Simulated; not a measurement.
# Relaxation around Cl on the F site in MgF₂

Cl on the F site in MgF₂, a crystal with space group P4₂/mnm: charge state −1, in a supercell of 72 atoms whose total spin moment was set to 1 μB. The atoms were relaxed with PBEsol.

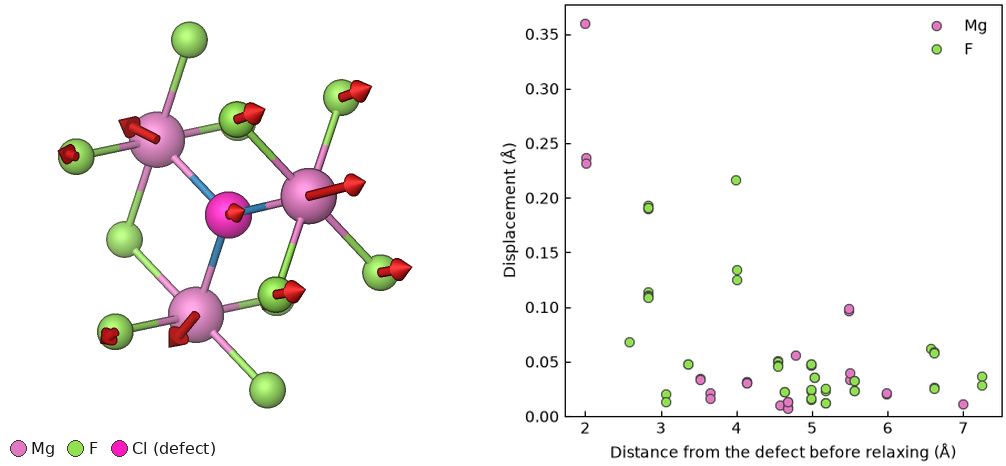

Left: the surroundings of the defect before relaxing, with arrows 4 times as long as the displacements. Right: how far each other atom moves.

The nearest neighbours of the Cl atom are three Mg. Their distance from it grows from 2.00 to 2.28 Å on average. Cl itself leaves the site's centre by 0.10 Å. The largest displacement of another atom is 0.36 Å; beyond 4.6 Å, half the shortest distance between a defect and its periodic image, no atom moves by more than 0.10 Å.

Measured cost: 2.2 min on 4 threads of Arm Neoverse V1, shared host (relaxation of atoms, PBEsol, spin-polarised, Mg24ClF47, 72 atoms, charge -1, k-mesh 1×1×1, cutoff 420 eV).
